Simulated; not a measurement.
# Na₂CuC₄O₈·2H₂O: contact shifts fall as the crystal warms

Na₂CuC₄O₈·2H₂O (space group P1̄, No. 2). Its Cu ions each carry a spin of 1/2, and some of their spin density reaches the other nuclei. That density was computed with PBEsol (U = 6 eV on Cu), relaxed atoms and all moments parallel, and scaled down to the polarisation that a field gives above the ordering temperature, as S(S + 1)/(T − θ), with θ set to zero, which leaves the size of the shifts rough.

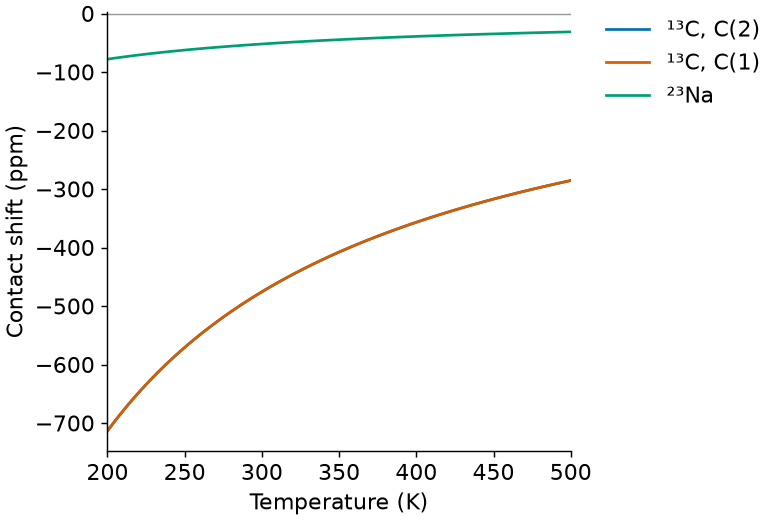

C(2) and C(1) shift about equally far; that of C(2) goes from −648 ppm at 220 K to −297 ppm at 480 K. Nearest Cu atoms: one at 2.70 Å from C(2); one at 2.70 Å from C(1). That doubling the temperature halves each shift follows from θ = 0 (Curie's law). H and O are not drawn. Where the shift is negative, as on C(2), C(1) and Na, the spin density at the nucleus points against the moments. A line that moves so with temperature is how one tells a paramagnetic shift from an ordinary chemical shift, which hardly moves. Orbital shifts and those from an anisotropic g aren't included.

Run time: 16 s on 4 threads of AMD EPYC 9R45 (Zen 5), shared host (SCF and fields at the nuclei, PBEsol+U, spin-polarised, Na2CuH4C4O10, 21 atoms, k-mesh 7×4×3, cutoff 420 eV).
